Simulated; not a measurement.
**Cost against accuracy in the optics of Ba3SnS (model structure)**

Settings are changed, step by step, from a base run on Ba3SnS (model structure). The structure is a model built here, which may or may not match a known phase. It was built so: All O replaced by S and Pb replaced by Sn in the Pm-3m structure of Ba3PbO.

Program: an electronic-structure code. Level of theory: DFT, PBE, plane-wave PAW, default files, scalar-relativistic, independent-particle optical response without local fields. Results are calculated unless marked as measured.

In doubt: too few empty bands were carried (step 2), so the values of those runs are not to be relied on.

## Step 1: The structure

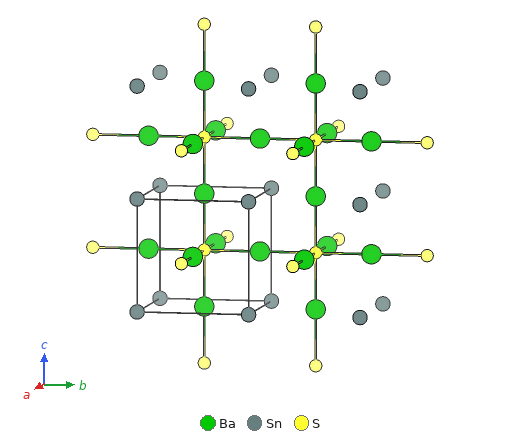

The starting structure, seen slightly off an axis (barium green, tin teal, sulfur yellow). 1×2×2 cells are drawn. Some periodic images of atoms are drawn too.

## Step 2: Relaxation

Spectra hang on bond lengths, so the cell is first brought to its minimum.

This step: DFT, PBE, plane-wave PAW, default files, scalar-relativistic, relaxation.

The input, input.yaml:

```yaml
crystal:
  lattice:
    - [5.64245298, 0.0, 0.0]
    - [0.0, 5.64245298, 0.0]
    - [0.0, 0.0, 5.64245298]
  atoms:
    - { symbol: Ba, position: [0.5, 0.5, 0.0] }
    - { symbol: Ba, position: [0.5, 0.0, 0.5] }
    - { symbol: Ba, position: [0.0, 0.5, 0.5] }
    - { symbol: Sn, position: [0.0, 0.0, 0.0] }
    - { symbol: S, position: [0.5, 0.5, 0.5] }
kpoints:
  mp_grid: { grid: [4, 4, 4] }
scf:
  occupations: { method: fermi_dirac, width: 0.05 }
hamiltonian:
  xc: pbe
  pseudopotentials: { kind: paw }
output:
  forces: true
  stress: true
relax:
  f_tol: 0.02
  max_steps: 50
  cell: {}
```

The run is started by

```sh
> dft run input.yaml --threads 4 --pin off --max-ram 8192MiB --backend cpu --events-out ev --progress --plain --runs-dir out
```

Numbers of over 12 decimals in the logs are rounded to 6 here.

Log:

```text
Engine: dft, aarch64-unknown-linux-gnu
Pseudopotentials: kind: paw
Pseudopotential: Ba, paw, valence charge 10, recommended cutoff 420 eV (normal), Ba.paw
Pseudopotential: Sn, paw, valence charge 14, recommended cutoff 420 eV (normal), Sn.paw
Pseudopotential: S, paw, valence charge 6, recommended cutoff 420 eV (normal), S.paw
Functional definition: PBE
  parameter kappa = 0.804
[...]
F+E_penalty+E_count = -24780.17751934 eV   max|allowed force component| = 4.299e-30 eV/Å   (the final SCF, on the basis selected at the relaxed cell)
  cell:  # Å, volume = 215.8907 Å³
    - [5.998987, 0, 0]
    - [0, 5.998987, 0.0]
    - [0, 0.0, 5.998987]
  atoms:
    - { symbol: Ba, position: [0.5, 0.5, 0] }
    - { symbol: Ba, position: [0.5, 0, 0.5] }
    - { symbol: Ba, position: [0, 0.5, 0.5] }
    - { symbol: Sn, position: [0, 0, 0] }
    - { symbol: S, position: [0.5, 0.5, 0.5] }
[key lines of the parts left out:]
SCF converged after 6 iterations
Free energy (F): -24780.177519 eV
Fermi energy:    7.031370 eV
P = ⅓ Tr σ = 0.0246 GPa (0.246 kbar)
```

It took 5.2 s on 4 threads of Arm Neoverse V2, shared host; peak memory 0.58 GiB; 18 s of CPU time.

Relaxation path:

| step | energy less that of the first step (eV) | largest force component (eV/Å) | pressure (GPa) | volume (Å³) |
| --- | --- | --- | --- | --- |
| 1 | 0.0000 | 0.0000 | 7.33 | 179.64 |
| 2 | -0.6801 | 0.0000 | 1.24 | 207.21 |
| 3 | -0.7108 | 0.0000 | 0.28 | 213.87 |
| 4 | -0.7127 | 0.0000 | 0.02 | 215.89 |
| 5* | -0.7140 | 0.0000 | 0.02 | 215.89 |

Relaxation steps marked * repeat the geometry before them on a plane-wave basis chosen anew for their cell, so energy and pressure can jump there.

The run keeps the 48 symmetry operations that it works with, so distortions that break them were not tested.

```csv
"conventional cell, symmetrised",before,after,change
a (Å),5.642,5.999,+6.3 %
b (Å),5.642,5.999,+6.3 %
c (Å),5.642,5.999,+6.3 %
volume (Å³/atom),35.93,43.18,+20.2 %
```

The relaxed structure:

```cif
data_structure
_symmetry_space_group_name_H-M 'P 1'
_symmetry_Int_Tables_number 1
_cell_length_a 5.9990
_cell_length_b 5.9990
_cell_length_c 5.9990
_cell_angle_alpha 90.000
_cell_angle_beta 90.000
_cell_angle_gamma 90.000
_cell_volume 215.89
loop_
_atom_site_label
_atom_site_type_symbol
_atom_site_fract_x
_atom_site_fract_y
_atom_site_fract_z
_atom_site_occupancy
Ba1 Ba 0.50000 0.50000 0.00000 1
Ba2 Ba 0.50000 0.00000 0.50000 1
Ba3 Ba 0.00000 0.50000 0.50000 1
Sn4 Sn 0.00000 0.00000 0.00000 1
S5 S 0.50000 0.50000 0.50000 1
```

The relaxation ends with a pressure of 0.02 GPa.

## Step 3: Spectrum

The spectrum is a sum over vertical transitions between filled and empty bands at the fixed density, so many empty bands are needed.

This step: DFT, PBE, plane-wave PAW, default files, scalar-relativistic, independent-particle optical response without local fields.

The input, input.yaml:

```yaml
crystal:
  lattice:
    - [5.9989874453, 0.0, 0.0]
    - [0.0, 5.9989874453, 0.0]
    - [0.0, 0.0, 5.9989874453]
  atoms:
    - { symbol: Ba, position: [0.5, 0.5, 0.0] }
    - { symbol: Ba, position: [0.5, 0.0, 0.5] }
    - { symbol: Ba, position: [0.0, 0.5, 0.5] }
    - { symbol: Sn, position: [0.0, 0.0, 0.0] }
    - { symbol: S, position: [0.5, 0.5, 0.5] }
kpoints:
  mp_grid: { grid: [5, 5, 5] }
scf:
  occupations: { method: fermi_dirac, width: 0.05 }
hamiltonian:
  xc: pbe
  pseudopotentials: { kind: paw }
output:
  optics:
    e_range: [0, 22]
    de: 0.05
    sigma: 0.1
    drude_damping: 0.1
    nscf_kmesh: { grid: [8, 8, 8] }
    bands: { spectra_wanted_up_to: 22 }
```

Log:

```text
[...]
Crystal: 5 atoms, lattice volume = 215.891 Å³
Basis set: ecut = 420 eV, 4169 PW (Γ)
Bands: 30, of which v1, the nominal top of the filled ones, is band 25 counted from 1 (24 counted from 0)
[...]
k-points: 10 of 125
[...]
SCF 1 converged in 10 iterations: F = -24780.185877 eV  dr2 = 8.22e-12
[...]
SCF converged after 10 iterations
Free energy (F): -24780.185877 eV
[...]
Fermi energy:    7.008861 eV
[...]
(head of the table of spectra)
# intraband_term = drude
# n_periodic_directions = 3
# eps1_interband_at_0(xx yy zz xy xz yz) = 60.679961 60.679961 60.679961 -0.000000 -0.000000 -0.000000
# eps1_interband_at_0_completed(xx yy zz) = 60.701014 60.701014 60.701014
# k_sum = mesh_cells
# eps2_relative_error = 0.0004
# drude_weight_relative_error = 0.0104
# eps1_interband_at_0_relative_error = 0.0037
# f_sum_interband_n_eff(xx yy zz) = 43.290565 43.290565 43.290565
# f_sum_interband_n_eff_momentum_only(xx yy zz) = 37.293936 37.293936 37.293936
# fermi_ev = 6.985265
# fermi_mp_grid = 8 8 8
# fermi_mp_shift = 0 0 0
# occupation_method = fermi_dirac
# smearing_width_ev = 5e-2
# drude_damping_ev = 1e-1
# drude_plasma_energy_squared_ev2(xx yy zz xy xz yz) = 0.302009 0.302009 0.302009 0.000000 0.000000 0.000000
# drude_plasma_energy_ev(xx yy zz) = 0.549554 0.549554 0.549554
# f_sum_intraband_n_eff(xx yy zz) = 0.047287 0.047287 0.047287
# f_sum_n_eff(xx yy zz) = 43.337852 43.337852 43.337852 of n_electrons = 50.000000
```

Elapsed: 2.8 min, on 4 threads; peak memory 3.1 GiB; 11 min of CPU time.

Numbers from this step:

| Property | Result |
| --- | --- |
| main peak of the optical conductivity above 1 eV, first axis | 15.45 eV |
| Drude plasma energy, first axis | 0.5496 eV |
| bands summed | 137 |
| spectra valid up to | 26.21 eV |
| program's estimate of the k-sum error in Im epsilon | 0.04 % |
| electrons in the f-sum | 43.34 |

The Im ε, any direction has structure finer than the step of the table below, so its rows give means over 1 eV, whole bins alone (the curve runs from 0.3 to 22 eV). Peaks (eV: height): 1.8: 19.6, 6.7: 5.57.

Table of Im ε, any direction by photon energy; means over each step:

```
photon energy (eV)  Im ε, any direction
                 1                 15.7
                 2                 14.7
                 3                 5.62
                 4                 3.85
                 5                 1.83
                 6                 2.12
                 7                 3.54
                 8                 1.44
                 9                0.949
                10                0.943
                11                0.425
                12                0.199
                13                0.321
                14                 1.16
                15                 2.41
                16                 1.65
                17                 1.92
                18                 1.65
                19                0.960
                20                0.794
                21                0.536
```

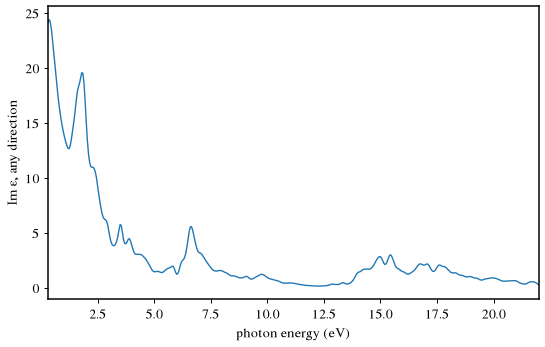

Im ε, any direction against photon energy.

## Step 4: Sum at the mesh points, 7×7×7

Without k·p interpolation the sum runs over the mesh points alone, as most programs do it; it is cheaper and noisier.

Edit input.yaml of step 3 so:

```diff
@@ -24,3 +24,4 @@
     drude_damping: 0.1
-    nscf_kmesh: { grid: [8, 8, 8] }
+    nscf_kmesh: { grid: [7, 7, 7] }
+    kdotp_interpolation: "off"
     bands: { spectra_wanted_up_to: 22 }
```

Log:

```text
[...]
Crystal: 5 atoms, lattice volume = 215.891 Å³
Basis set: ecut = 420 eV, 4169 PW (Γ)
Bands: 30, of which v1, the nominal top of the filled ones, is band 25 counted from 1 (24 counted from 0)
[...]
k-points: 10 of 125
[...]
SCF 1 converged in 10 iterations: F = -24780.185877 eV  dr2 = 8.22e-12
[...]
SCF converged after 10 iterations
Free energy (F): -24780.185877 eV
[...]
Fermi energy:    7.008861 eV
[...]
(head of the table of spectra)
# intraband_term = drude
# n_periodic_directions = 3
[...]
# eps1_interband_at_0_completed(xx yy zz) = 39.067827 39.067827 39.067827
# k_sum = mesh_points (output.optics.kdotp_interpolation: off)
# f_sum_interband_n_eff(xx yy zz) = 42.190668 42.190668 42.190668
# f_sum_interband_n_eff_momentum_only(xx yy zz) = 36.844767 36.844767 36.844767
# fermi_ev = 6.994732
# fermi_mp_grid = 7 7 7
# fermi_mp_shift = 0 0 0
# occupation_method = fermi_dirac
# smearing_width_ev = 5e-2
# intraband_participation_number = 22.372533 of 343 mesh points
# intraband_mesh_spread = 2.871867
# drude_damping_ev = 1e-1
[...]
# drude_plasma_energy_ev(xx yy zz) = 0.337227 0.337227 0.337227
# intraband_mesh_error_estimate(xx yy zz lowest highest) = -0.723665 -0.723665 -0.723665 -0.723665 -0.723665
# f_sum_intraband_n_eff(xx yy zz) = 0.017806 0.017806 0.017806
# f_sum_n_eff(xx yy zz) = 42.208661 42.208661 42.208661 of n_electrons = 50.000000
```

Run time: 17 s. Hardware: 4 threads; peak memory 0.85 GiB; 65 s of CPU time.

Numbers from this step:

```
Drude plasma energy, first axis : 0.3372 eV
bands summed                    : 125
spectra valid up to             : 23.62 eV
electrons in the f-sum          : 42.21
```

The sum runs over mesh points 0.15 Å⁻¹ apart with no interpolation, so peaks are partly noise of the mesh, and the Drude plasma energy, a sum over the Fermi surface, isn't converged.

The Im ε has structure finer than the step of the table below, so its rows give means over 2 eV, whole bins alone (the curve runs from 0.3 to 22 eV). Peaks (eV: height): base run 1.8: 19.6, 6.7: 5.57; sum at the mesh points, 7×7×7 0.6: 24.7, 1.5: 19.3, 2.0: 20.4, 2.4: 12.4, 6.5: 6.10, 7.5: 5.09, 15.4: 3.23.

The runs together. Im ε against photon energy; means over each step:

```csv
photon energy (eV),base run,"sum at the mesh points, 7×7×7"
2,12.5,12.3
4,3.57,3.59
6,2.55,2.38
8,1.61,1.71
10,0.819,0.854
12,0.261,0.269
14,1.24,1.25
16,1.97,1.96
18,1.54,1.55
20,0.770,0.766
```

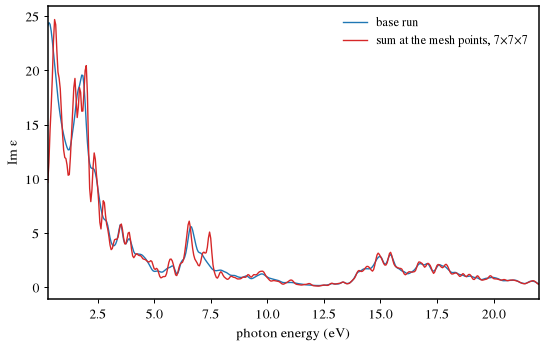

Im ε, plotted against photon energy.

The Drude plasma energy along the first axis goes from 0.550 to 0.337 eV, in 10 % of the base run's time.

## Step 5: Norm-conserving files

Norm-conserving potentials need a higher cutoff and treat the core region otherwise than PAW, so they check the potentials.

This step: DFT, PBE, plane waves, norm-conserving files, scalar-relativistic, independent-particle optical response without local fields.

Edit input.yaml of step 4 so:

```diff
@@ -17,3 +17,3 @@
   xc: pbe
-  pseudopotentials: { kind: paw }
+  pseudopotentials: { kind: nc }
 output:
@@ -24,4 +24,3 @@
     drude_damping: 0.1
-    nscf_kmesh: { grid: [7, 7, 7] }
-    kdotp_interpolation: "off"
+    nscf_kmesh: { grid: [8, 8, 8] }
     bands: { spectra_wanted_up_to: 22 }
```

Log:

```text
[...]
Crystal: 5 atoms, lattice volume = 215.891 Å³
Basis set: ecut = 979.609905 eV, 15155 PW (Γ)
Bands: 30, of which v1, the nominal top of the filled ones, is band 25 counted from 1 (24 counted from 0)
[...]
k-points: 10 of 125
[...]
SCF 1 converged in 9 iterations: F = -4797.256952 eV  dr2 = 1.69e-8
[...]
SCF converged after 9 iterations
Free energy (F): -4797.256952 eV
[...]
Fermi energy:    7.078768 eV
[...]
(head of the table of spectra)
# intraband_term = drude
# n_periodic_directions = 3
[...]
# eps1_interband_at_0_completed(xx yy zz) = 60.687532 60.687532 60.687532
# k_sum = mesh_cells
# eps2_relative_error = 0.0004
# drude_weight_relative_error = 0.0103
# eps1_interband_at_0_relative_error = 0.0047
# f_sum_interband_n_eff(xx yy zz) = 44.055941 44.055941 44.055941
# f_sum_interband_n_eff_momentum_only(xx yy zz) = 42.022123 42.022123 42.022123
# fermi_ev = 7.054829
# fermi_mp_grid = 8 8 8
# fermi_mp_shift = 0 0 0
# occupation_method = fermi_dirac
# smearing_width_ev = 5e-2
# drude_damping_ev = 1e-1
[...]
# drude_plasma_energy_ev(xx yy zz) = 0.548619 0.548619 0.548619
# f_sum_intraband_n_eff(xx yy zz) = 0.047126 0.047126 0.047126
# f_sum_n_eff(xx yy zz) = 44.103067 44.103067 44.103067 of n_electrons = 50.000000
```

It took 4.7 min on 4 threads; peak memory 4.4 GiB.

Numbers from this step:

| Item | Value |
| --- | --- |
| Drude plasma energy, first axis | 0.5486 eV |
| bands summed | 137 |
| spectra valid up to | 26.22 eV |
| electrons in the f-sum | 44.10 |

The Im ε has structure finer than the step of the table below, so its rows give means over 2 eV, whole bins alone (the curve runs from 0.3 to 22 eV). Peaks (eV: height): base run 1.8: 19.6, 6.7: 5.57; norm-conserving files 1.8: 19.6, 6.7: 5.62, 15.4: 3.08.

The runs together. Table of Im ε by photon energy; means over each step:

```
photon energy (eV)  base run  norm-conserving files
                 2      12.5                   12.5
                 4      3.57                   3.58
                 6      2.55                   2.56
                 8      1.61                   1.62
                10     0.819                  0.822
                12     0.261                  0.256
                14      1.24                   1.26
                16      1.97                   2.02
                18      1.54                   1.60
                20     0.770                  0.807
```

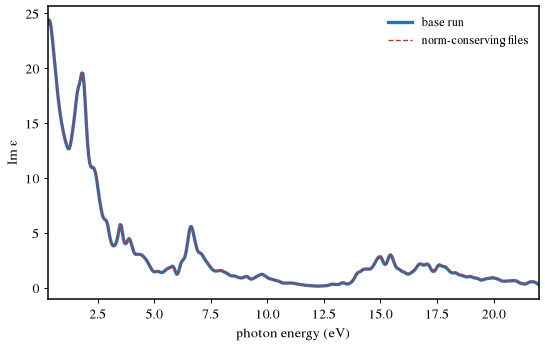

Im ε against photon energy.

The conductivity's main peak above 1 eV stays at 15.4 eV and the Drude plasma energy along the first axis hardly moves (0.5496 to 0.5486 eV), at 1.7 times the base run's time.

## Step 6: All-electron LAPW

An all-electron basis checks the pseudopotential approximation; it sums at mesh points, without interpolation.

This step: DFT, PBE, all-electron LAPW, scalar-relativistic, independent-particle optical response without local fields.

Edit input.yaml of step 5 so:

```diff
@@ -17,3 +17,3 @@
   xc: pbe
-  pseudopotentials: { kind: nc }
+  pseudopotentials: { kind: all_electron, lapw: {} }
 output:
```

Log:

```text
[...]
Crystal: 5 atoms, lattice volume = 215.891 Å³
Basis set: ecut = 181.573254 eV, 1213 PW (Γ), exchange–correlation at level 2
Bands: 72, of which v1, the nominal top of the filled ones, is band 60 counted from 1 (59 counted from 0)
[...]
k-points: 10 of 125
[...]
SCF 1 converged in 16 iterations: F = -843074.252196 eV  dr2 = 4.62e-12
[...]
SCF converged after 16 iterations
Free energy (F): -843074.252196 eV
[...]
Fermi energy:    9.069156 eV
[...]
(head of the table of spectra)
# intraband_term = drude
# n_periodic_directions = 3
[...]
# f_sum_interband_n_eff(xx yy zz) = 73.182337 73.182337 73.182337
# fermi_ev = 9.050857
# fermi_mp_grid = 8 8 8
# fermi_mp_shift = 0 0 0
# occupation_method = fermi_dirac
# smearing_width_ev = 5e-2
# intraband_participation_number = 30.549166 of 512 mesh points
# intraband_mesh_spread = 1.730590
# drude_damping_ev = 1e-1
[...]
# drude_plasma_energy_ev(xx yy zz) = 0.367493 0.367493 0.367493
[...]
# f_sum_intraband_n_eff(xx yy zz) = 0.021145 0.021145 0.021145
# f_sum_n_eff(xx yy zz) = 73.203738 73.203738 73.203738 of n_electrons = 120.000000
# n_bands = 177
# n_bands_set_by = photon_energy
# valid_up_to_ev = 27.546760
```

Run time: 85 s. Hardware: 4 threads; peak memory 1.3 GiB.

This step gave:

* Drude plasma energy, first axis: 0.3675 eV
* bands summed: 177
* spectra valid up to: 27.55 eV
* electrons in the f-sum: 73.20

The sum runs over mesh points 0.13 Å⁻¹ apart with no interpolation, so peaks are partly noise of the mesh, and the Drude plasma energy, a sum over the Fermi surface, isn't converged.

The Im ε has structure finer than the step of the table below, so its rows give means over 1 eV, whole bins alone (the curve runs from 0.3 to 22 eV). Peaks (eV: height): base run 1.8: 19.6, 6.7: 5.57; all-electron LAPW 0.6: 26.9, 1.8: 24.9, 2.1: 15.2, 2.5: 12.5, 6.6: 5.72.

The runs together. Im ε against photon energy; means over each step:

| photon energy (eV) | base run | all-electron LAPW |
| --- | --- | --- |
| 1 | 15.7 | 16.3 |
| 2 | 14.7 | 14.7 |
| 3 | 5.62 | 5.63 |
| 4 | 3.85 | 3.81 |
| 5 | 1.83 | 1.85 |
| 6 | 2.12 | 2.19 |
| 7 | 3.54 | 3.72 |
| 8 | 1.44 | 1.07 |
| 9 | 0.949 | 1.11 |
| 10 | 0.943 | 0.858 |
| 11 | 0.425 | 0.449 |
| 12 | 0.199 | 0.211 |
| 13 | 0.321 | 0.315 |
| 14 | 1.16 | 1.17 |
| 15 | 2.41 | 2.39 |
| 16 | 1.65 | 1.68 |
| 17 | 1.92 | 1.91 |
| 18 | 1.65 | 1.63 |
| 19 | 0.960 | 0.974 |
| 20 | 0.794 | 0.799 |
| 21 | 0.536 | 0.529 |

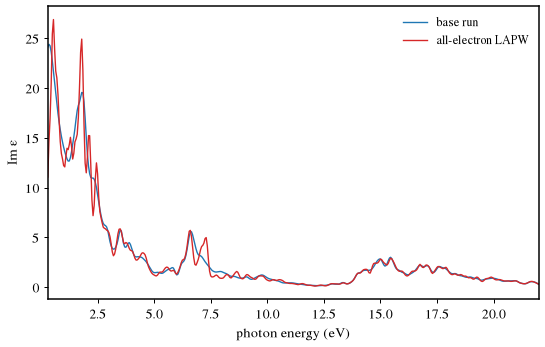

Im ε against photon energy.

The Drude plasma energy along the first axis goes from 0.550 to 0.367 eV, in 51 % of the base run's time. Part of this change is the error of a sum at mesh points without interpolation, not the method.

## Step 7: Cost and result

Times are for 4 threads of Arm Neoverse V2, shared host. The runs compared:

```
no.                                              run  Drude plasma energy, first axis (eV)     time  memory (GiB)
  1                                         spectrum                                0.5496  2.8 min           3.1
  2  sum at the mesh points, 7×7×7 (k not converged)                                0.3372     17 s          0.85
  3                            norm-conserving files                                0.5486  4.7 min           4.4
  4              all-electron LAPW (k not converged)                                0.3675     85 s           1.3
```

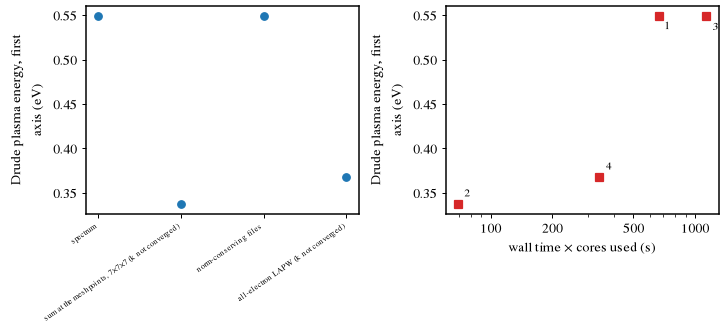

The series as plots; the last panel sets the first result against cost, with the runs numbered as in the table.

## Step 8: What came out

| Quantity | Value |
| --- | --- |
| main peak of the optical conductivity above 1 eV, first axis | 15.4 eV |
| Drude plasma energy, first axis | 0.550 eV |

**Reading.** The Drude plasma energy along the first axis moves most in “sum at the mesh points, 7×7×7” (-39 %) and “all-electron LAPW” (-33 %, partly through the sum over k). It changes by under 1 % in “norm-conserving files”. Along x the bare Drude plasma energy is 0.5 eV; Re ε first rises through zero at 3.30 eV, higher, since interband strength adds to the carriers'. Im ε is 4.0 there, so the loss peak at that energy is weak. Across the runs of step 7 the Drude plasma energy, first axis runs from 0.337 eV (sum at the mesh points, 7×7×7 (k not converged)) to 0.550 eV (spectrum), while the wall time spans a factor of 16. In the base run ε includes the program's bounded estimate of what the bands above those summed add. The carriers' damping of 0.1 eV is typed, not computed; at 0.8 eV the carriers give 0 % of Im ε along the first axis; the rest comes from the sum over bands, which at low energy also holds close bands and the noise of the mesh. Spin-orbit coupling is left out although heavy atoms are present. The cell grew by 20 % in the relaxation, which can come from the guessed start or, where layers or molecules are weakly bound, from the missing dispersion term; a larger cell lowers ε. The gap is so small that the smearing puts carriers across it; at a true gap they would be absent, and excitons are missing too. The Fermi-Dirac width of 0.05 eV acts as an electron temperature of 580 K in the carriers' term.

[Logs are printed without paths, hosts, clocks, repeated set-up lines and the standing remarks that a program may print on its own settings, such as how far it seeks lower states.]

[Hosts, paths, dates, database ids (printed as entryN), source tags and the programs' standing remarks are cut or masked in the printed files.]
